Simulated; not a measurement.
Dielectric-response calculation of Cs$_{2}$AgBiBr$_{6}$

System: Cs$_{2}$AgBiBr$_{6}$ (Fm-3m, 10 atoms in the cell).
Method: DFT, PBE, plane waves, PAW, no spin polarisation.

The structure derives from an entry of the Crystallography Open Database. The geometry comes from this level: r2SCAN.

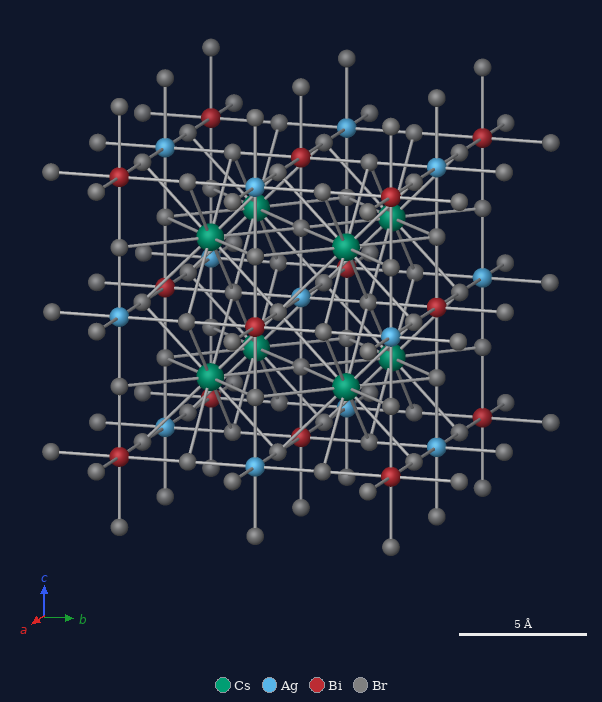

Figure 1. The input geometry (ball-and-stick view of the cell 4 times as large as that of the calculation, set on its symmetry axes, seen slightly off an axis; bonded neighbours outside the cell are drawn too).

### The input
```yaml
crystal:
  lattice:
    - [0.0, 5.6728027449, 5.6728027449]
    - [5.6728027449, 0.0, 5.6728027449]
    - [5.6728027449, 5.6728027449, 0.0]
  atoms:
    - { symbol: Cs, position: [0.25, 0.25, 0.25] }
    - { symbol: Cs, position: [0.75, 0.75, 0.75] }
    - { symbol: Ag, position: [0.5, 0.5, 0.5] }
    - { symbol: Bi, position: [0.0, 0.0, 0.0] }
    - { symbol: Br, position: [0.2518243533, 0.7481756467, 0.2518243533] }
    - { symbol: Br, position: [0.2518243533, 0.7481756467, 0.7481756467] }
    - { symbol: Br, position: [0.7481756467, 0.2518243533, 0.7481756467] }
    - { symbol: Br, position: [0.7481756467, 0.2518243533, 0.2518243533] }
    - { symbol: Br, position: [0.2518243533, 0.2518243533, 0.7481756467] }
    - { symbol: Br, position: [0.7481756467, 0.7481756467, 0.2518243533] }
kpoints:
  mp_grid: { grid: [4, 4, 4] }
hamiltonian:
  xc: pbe
scf:
  occupations: { method: fixed }
dielectric: {}
```

Launch command:
```bash
dft run input.yaml --threads 8 --pin off --max-ram 20275MiB --backend cpu --events-out ev --progress --plain --runs-dir out
```

### The program's output
```
Engine: dft, x86_64-unknown-linux-gnu
Pseudopotentials: kind: paw
Pseudopotential: Cs, paw, valence charge 9, recommended cutoff 420 eV (normal), Cs.paw
Pseudopotential: Ag, paw, valence charge 19, recommended cutoff 420 eV (normal), Ag.paw
Pseudopotential: Bi, paw, valence charge 15, recommended cutoff 420 eV (normal), Bi.paw
Pseudopotential: Br, paw, valence charge 7, recommended cutoff 420 eV (normal), Br.paw
Functional definition: PBE
  parameter kappa = 0.804
  parameter beta = 0.06672455060314922
  exchange = pbe_x(kappa = kappa, mu = beta*pi^2/3)
  correlation = pbe_c(beta = beta)
Crystal: 10 atoms, lattice volume = 365.109 Å³
Basis set: ecut = 420 eV, 7119 PW (Γ), exchange–correlation on 108×108×108 points (8 copies of the dense FFT grid, shifted against one another)
Bands: 57, of which v1, the nominal top of the filled ones, is band 47 counted from 1 (46 counted from 0)
Symmetry: 48 space group operations
k-points: 13 of 64 (irreducible under 8 space group operations, time reversal used)
Non-local potential: Cs, projectors of the file, l = 0: 3, l = 1: 2, l = 2: 2, l = 3: 2
Non-local potential: Ag, projectors of the file, l = 0: 3, l = 1: 2, l = 2: 2, l = 3: 1
Non-local potential: Bi, projectors of the file, l = 0: 2, l = 1: 2, l = 2: 2, l = 3: 2
Non-local potential: Br, projectors of the file, l = 0: 2, l = 1: 2, l = 2: 2
PAW form: soft (Blöchl's): semilocal exchange-correlation on the pseudo side does not see the compensation charge
PAW one-centre angular grid: Cs, 194 points (default); XC on 64 Gauss nodes
PAW one-centre angular grid: Ag, 590 points (default); XC on 64 Gauss nodes
PAW one-centre angular grid: Bi, 590 points (default); XC on 64 Gauss nodes
PAW one-centre angular grid: Br, 110 points (default); XC on 64 Gauss nodes
Initial density: superposition of atomic densities (neutral atoms: chi_scale 0, normalization atom), corrected by the library's trained network
Initial wavefunctions: pseudopotential atomic-orbital guess
Functional: x = pbe(κ = 0.804, μ = 0.2195149727645171), c = pbe(β = 0.06672455060314922)
SCF iter   1: F=—  HF=-48039.133811 eV  |F-HF|=—  |Δ(HF+E_count)|=         —  Δρ=7.17e-4  dr2=1.40e-3  ethr=1.77e-3  ⟨swp⟩=5.2  Hψ=2552  notcnv=0  defer=94
preconditioner: auto → Resta (q_TF=auto, 2.176 Å⁻¹)  ε∞=3.6  [insulator: Δε(μ)=1.261 eV  Ē_g=10.172 eV  n_scr=58 (ndim 8)  ℏωp=16.5 eV  f_vac=0.044  ε∞_Penn≈3.6]
SCF iter   2: F=—  HF=-48039.140268 eV  |F-HF|=—  |Δ(HF+E_count)|=   6.46e-3  Δρ=3.46e-4  dr2=5.73e-4  ethr=1.49e-6  ⟨swp⟩=3.0  Hψ=1999  notcnv=0  defer=100
SCF iter   3: F=—  HF=-48039.140389 eV  |F-HF|=—  |Δ(HF+E_count)|=   1.20e-4  Δρ=1.24e-4  dr2=5.57e-5  ethr=6.09e-7  ⟨swp⟩=2.0  Hψ=1017  notcnv=0  defer=99
SCF iter   4: F=—  HF=-48039.140452 eV  |F-HF|=—  |Δ(HF+E_count)|=   6.36e-5  Δρ=5.12e-5  dr2=1.19e-5  ethr=5.93e-8  ⟨swp⟩=2.0  Hψ=1077  notcnv=0  defer=93
SCF iter   5: F=—  HF=-48039.140473 eV  |F-HF|=—  |Δ(HF+E_count)|=   2.10e-5  Δρ=2.03e-5  dr2=1.80e-6  ethr=1.27e-8  ⟨swp⟩=2.0  Hψ=1267  notcnv=0  defer=92
SCF iter   6: F=—  HF=-48039.140395 eV  |F-HF|=—  |Δ(HF+E_count)|=   7.83e-5  Δρ=5.43e-6  dr2=1.37e-7  ethr=1.91e-9  ⟨swp⟩=2.0  Hψ=1291  notcnv=0  defer=91
SCF iter   7: F=—  HF=-48039.140395 eV  |F-HF|=—  |Δ(HF+E_count)|=   1.71e-7  Δρ=1.55e-6  dr2=1.30e-8  ethr=1.46e-10  ⟨swp⟩=2.0  Hψ=1267  notcnv=0  defer=91
SCF iter   8: F=—  HF=-48039.140395 eV  |F-HF|=—  |Δ(HF+E_count)|=   2.97e-8  Δρ=3.13e-7  dr2=5.81e-10  ethr=1.39e-11  ⟨swp⟩=2.0  Hψ=1065  notcnv=0  defer=91
SCF iter   9: F=-48039.140395 eV  HF=-48039.140395 eV  |F-HF|=4.37e-11  |Δ(HF+E_count)|=   1.77e-9  Δρ=5.89e-8  dr2=2.50e-11  ethr=1.00e-12  ⟨swp⟩=20.0  Hψ=4380  notcnv=0
SCF 1 converged in 9 iterations: F = -48039.140395 eV  dr2 = 2.50e-11
  greatest PAW one-centre occupation: 1.000 electrons in one spin orbital (limit 2), on the Ag atom at site 2 (counted from 0), in its partial waves of l = 0
NSCF: frozen V_eff on 1 k-points
DFPT response loops at Γ: preconditioner auto → Resta (q_TF=auto, 2.176 Å⁻¹)  ε∞=6.9 (no band partly filled); β = 1.00, the filter's whole step (`scf.mixing.beta` (0.50) is not read by the response loops at its default; to damp them type it under 1.00, their step now; it binds the ground state too); Broyden in place of MSR1
── the response to a field inside a basis, on 4×4×4 k-points: an SCF that follows is theirs, and a resumed run solves both again ──
Bands: 48, of which v1, the nominal top of the filled ones, is band 47 counted from 1 (46 counted from 0)
k-points: 10 of 64 (irreducible under 12 space group operations)
Initial density: handed on by an earlier stage of this run
Initial wavefunctions: pseudopotential atomic-orbital guess (no wavefunctions were taken with the density)
Eigensolver: Dense (10 Hₖ)
SCF iter   1: F=—  HF=-48038.650720 eV  |F-HF|=—  |Δ(HF+E_count)|=         —  Δρ=3.02e-4  dr2=2.36e-4  ethr=1.00e-1
preconditioner: auto → Resta (q_TF=auto, 2.176 Å⁻¹)  ε∞=6.0  [insulator: Δε(μ)=1.554 eV  Ē_g=7.405 eV  n_scr=58 (ndim 8)  ℏωp=16.5 eV  f_vac=0.045  ε∞_Penn≈6.0]
SCF iter   2: F=—  HF=-48038.650757 eV  |F-HF|=—  |Δ(HF+E_count)|=   3.68e-5  Δρ=1.56e-4  dr2=7.97e-5  ethr=2.51e-7
SCF iter   3: F=—  HF=-48038.650795 eV  |F-HF|=—  |Δ(HF+E_count)|=   3.83e-5  Δρ=6.93e-5  dr2=1.54e-5  ethr=8.48e-8
SCF iter   4: F=—  HF=-48038.650800 eV  |F-HF|=—  |Δ(HF+E_count)|=   4.74e-6  Δρ=1.23e-5  dr2=7.42e-7  ethr=1.64e-8
SCF iter   5: F=-48038.650802 eV  HF=-48038.650802 eV  |F-HF|=7.06e-8  |Δ(HF+E_count)|=   1.50e-6  Δρ=3.58e-6  dr2=9.12e-8  ethr=7.90e-10
SCF 1 converged in 5 iterations: F = -48038.650802 eV  dr2 = 9.12e-8
DFPT response loops at Γ: preconditioner auto → Resta (q_TF=auto, 2.176 Å⁻¹)  ε∞=6.2 (no band partly filled); β = 1.00, the filter's whole step (`scf.mixing.beta` (0.50) is not read by the response loops at its default; to damp them type it under 1.00, their step now; it binds the ground state too); Broyden in place of MSR1
SCF converged after 9 iterations
Free energy (F): -48039.140395 eV
Harris-Foulkes:  -48039.140395 eV  (|F-HF|=4.37e-11)
Internal energy: -48039.140395 eV  (E = F + TS)
E sigma→0 (E₀):  -48039.140395 eV
Fermi energy:    4.044279 eV
--- Per-component energies (eV) ---
  E_band       = -824.196312
  E_kinetic    = 1913.163710
  E_local      = -8403.516282  (includes V_loc(G=0)·N_el)
  E_nonlocal   = 1128.044779
  E_hartree    = 3301.725748
  E_xc         = -2271.445687
  E_vxc        = -1252.546338  (∫ρ·V_xc dr)
  E_paw        = -38180.924642  (= ΣΔE_a)
  E_vpaw       = -812.793256  (= ΣTr[D̂ρ^β])
  E_aug_tail   = -0.000094  (compensation charges beyond the density's cutoff)
  E_ewald      = -5526.187926
  E_smearing   = -0.000000  (= −TS)
  E_closure    = 0.000000  (closes the sum)
  Σ components = -48039.140395   (vs F -48039.140395, Δ=0.00e0)
--- Band table (eV; the first three rows and the last of 13) ---
  k-point 0: bands = ["-86.1722", "-49.6962", "-49.6962", "-49.6962", "-19.0373", "-19.0373", "-19.0058", "-19.0058", "-19.0058", "-16.6674", "-16.6621", "-10.5905", "-10.0017", "-10.0017", "-10.0017", "-9.8151", "-9.8151", "-6.2930", "-3.5516", "-3.5516", "-3.5516", "-3.4949", "-3.4949", "-3.4949", "-0.0419", "-0.0419", "-0.0419", "0.3812", "0.3812", "0.8689", "0.8689", "0.8689", "1.1057", "2.0692", "2.0692", "2.0692", "2.3420", "2.3420", "2.3420", "2.5235", "2.5235", "2.5235", "2.9228", "2.9228", "2.9228", "3.4353", "3.4353", "6.3271", "6.3271", "6.3271", "7.7076", "8.6893", "8.6893", "9.0720", "9.3000", "9.5502", "9.5502"]
  k-point 1: bands = ["-86.1722", "-49.6962", "-49.6962", "-49.6962", "-19.0373", "-19.0373", "-19.0058", "-19.0058", "-19.0058", "-16.6665", "-16.6628", "-10.5457", "-10.0718", "-9.9848", "-9.9848", "-9.8345", "-9.8345", "-6.2394", "-3.5345", "-3.5345", "-3.5119", "-3.4937", "-3.4937", "-3.4728", "-0.4236", "-0.2062", "-0.2062", "0.7800", "0.7800", "0.8685", "0.9113", "0.9113", "1.4458", "1.9553", "1.9553", "2.0002", "2.3364", "2.3364", "2.4187", "2.5300", "2.5300", "2.5478", "2.6448", "2.6448", "2.8283", "3.0644", "3.0644", "5.8153", "6.9803", "6.9803", "8.2663", "9.0252", "9.0252", "9.2001", "9.6419", "9.8177", "9.8177"]
  k-point 2: bands = ["-86.1722", "-49.6962", "-49.6962", "-49.6962", "-19.0373", "-19.0373", "-19.0058", "-19.0058", "-19.0058", "-16.6645", "-16.6645", "-10.4837", "-10.1585", "-9.9618", "-9.9618", "-9.8601", "-9.8601", "-6.1854", "-3.5058", "-3.5058", "-3.5040", "-3.5040", "-3.4611", "-3.4608", "-0.6818", "-0.2950", "-0.2950", "0.8908", "0.9454", "0.9454", "1.3857", "1.3857", "1.3978", "1.8429", "1.8429", "1.8814", "1.8814", "2.1241", "2.3540", "2.3540", "2.6050", "2.6243", "2.6287", "2.6287", "2.6896", "2.8818", "2.8818", "5.3221", "7.6306", "7.6306", "9.0339", "9.1817", "9.5554", "9.5554", "9.7372", "9.7372", "10.1496"]
  k-point 12: bands = ["-86.1722", "-49.6962", "-49.6962", "-49.6962", "-19.0373", "-19.0373", "-19.0058", "-19.0058", "-19.0058", "-16.6644", "-16.6644", "-10.4640", "-10.0959", "-10.0074", "-10.0074", "-9.8855", "-9.8430", "-6.1723", "-3.4886", "-3.4886", "-3.4861", "-3.4856", "-3.4635", "-3.4634", "-0.4501", "0.1051", "0.1051", "0.3502", "0.5594", "0.8818", "0.8818", "0.9989", "1.5620", "1.7273", "1.7273", "1.8970", "2.0694", "2.0694", "2.0810", "2.4046", "2.4046", "2.4672", "2.5768", "2.6834", "2.6834", "2.8616", "3.9504", "6.6418", "6.9776", "6.9776", "9.2734", "9.8369", "9.8369", "9.9675", "10.1259", "10.1259", "10.1444"]
--- Dielectric response (ions clamped): 3 representative field directions + reference, inside a basis on a mesh of 64 k-points (Σ response iterations 18) ---
  ε∞ (high-frequency dielectric tensor):
        5.019509     0.000000     0.000000
        0.000000     5.019509    -0.000000
        0.000000    -0.000000     5.019509
  Born effective charges Z* (e; rows j = field, columns β = displacement):
    site 0:
         1.34732    0.00000   -0.00000
        -0.00000    1.34732    0.00000
        -0.00000    0.00000    1.34732
    site 1:
         1.34732    0.00000   -0.00000
        -0.00000    1.34732    0.00000
         0.00000    0.00000    1.34732
    site 2:
         1.88177    0.00000   -0.00000
        -0.00000    1.88177    0.00000
         0.00000    0.00000    1.88177
    site 3:
         4.77447   -0.00000   -0.00000
         0.00000    4.77447   -0.00000
        -0.00000    0.00000    4.77447
    site 4:
        -0.76294   -0.00000   -0.00000
         0.00000   -3.14957    0.00000
        -0.00000    0.00000   -0.76294
    site 5:
        -3.14957   -0.00000    0.00000
        -0.00000   -0.76294    0.00000
         0.00000    0.00000   -0.76294
    site 6:
        -0.76294   -0.00000    0.00000
         0.00000   -3.14957    0.00000
         0.00000    0.00000   -0.76294
    site 7:
        -3.14957   -0.00000   -0.00000
        -0.00000   -0.76294    0.00000
         0.00000   -0.00000   -0.76294
    site 8:
        -0.76294    0.00000    0.00000
        -0.00000   -0.76294    0.00000
        -0.00000   -0.00000   -3.14957
    site 9:
        -0.76294    0.00000   -0.00000
        -0.00000   -0.76294   -0.00000
         0.00000    0.00000   -3.14957
  Z* charge neutrality: 7.324e-3 e pre-enforcement
  solved inside a basis spanned on kpoints, on 4×4×4 k-points, its susceptibility summed on 8×8×8: ε∞ is read to err by 3.3e-2, Z* by 3.3e-2 e (field_mesh: kpoints solves on kpoints); Z* is corrected for what the basis lacks
```

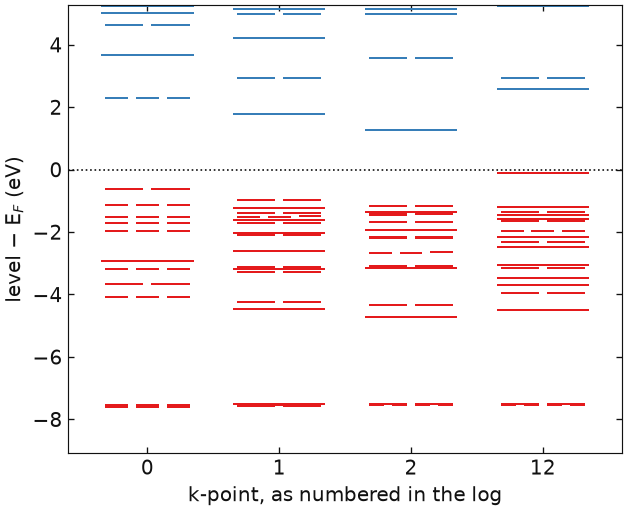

Figure 2. Kohn–Sham levels near the Fermi level (dotted) at the few k-points that the log prints; levels within 0.02 eV of each other stand side by side. Among these points the highest filled and lowest empty levels are 1.37 eV apart; the gap on the full mesh, 1.28 eV, has an edge at a point that isn't printed.

### Key numbers

| quantity | value |
| --- | --- |
| outcome | converged |
| space group (tolerance 0.01 Å) | Fm-3m (225) |
| electrons treated | 94 |
| free energy | −48039.1404 eV |
| Fermi energy | 4.044 eV |
| gap on the k-point mesh | 1.28 eV |
| ε∞ (xx, yy, zz) | 5.02, 5.02, 5.02 |
| Born charges (mean of the diagonal) | Bi4 (4.77 e); Ag3 (1.88 e); all 6 Br atoms (−1.56 e); Cs1, Cs2 (1.35 e) |
| hardware | 8 threads of Intel Xeon (Granite Rapids), 32 GiB of memory available, shared host |
| wall time | 28 s (CPU time 3.2 min) |
| peak memory | 2.1 GiB |

Spin–orbit coupling is left out, which matters for Bi.
